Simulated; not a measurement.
# Optical absorption of tellurium by r²SCAN, PBE and LDA

Tellurium (Te), space group P3₁21 (No. 152), a = 4.454 Å and c = 5.924 Å. The same cell was run with r²SCAN, PBE and LDA on 9 × 9 × 6 k-points with the bands interpolated in between, from independent transitions between the bands. The plot shows ε₂ for a field along the optic axis.

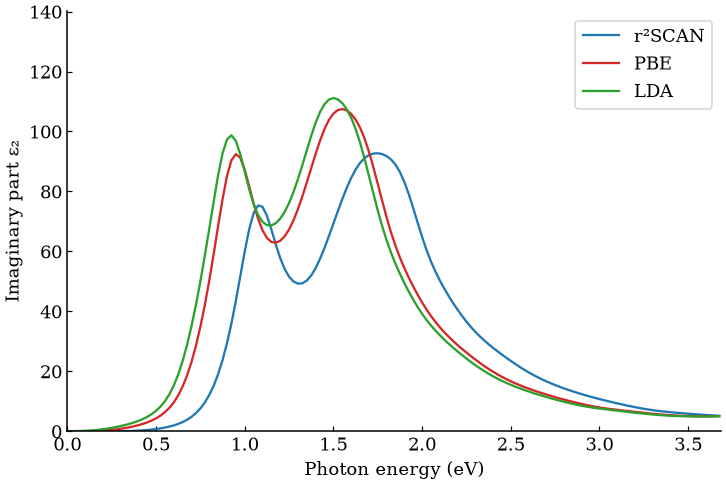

| functional | smallest vertical gap (eV) | ε∞, field along the optic axis |
| --- | --- | --- |
| r²SCAN | 0.36 | 48.88 |
| PBE | 0.19 | 61.81 |
| LDA | 0.13 | 67.10 |

r²SCAN opens the widest vertical gap, 0.36 eV, 0.23 eV more than LDA, and has the lowest ε∞. Local fields are left out. These functionals as a rule give too small a gap, while the missing spin–orbit coupling, sizeable for Te, as a rule widens it.

Unless a measurement is named, the values are calculated.

What the underlying runs cost (SCF, optical response and bands, Te, 3 atoms, k-mesh 6×6×4, dense mesh 9×9×6), all on 4 threads of Arm Neoverse V2, shared host:

| level | cutoff | wall time |
| --- | --- | --- |
| LDA | 420 eV | 7.7 min |
| r2SCAN | 500 eV | 2.3 min |
| PBE | 420 eV | 7.4 min |
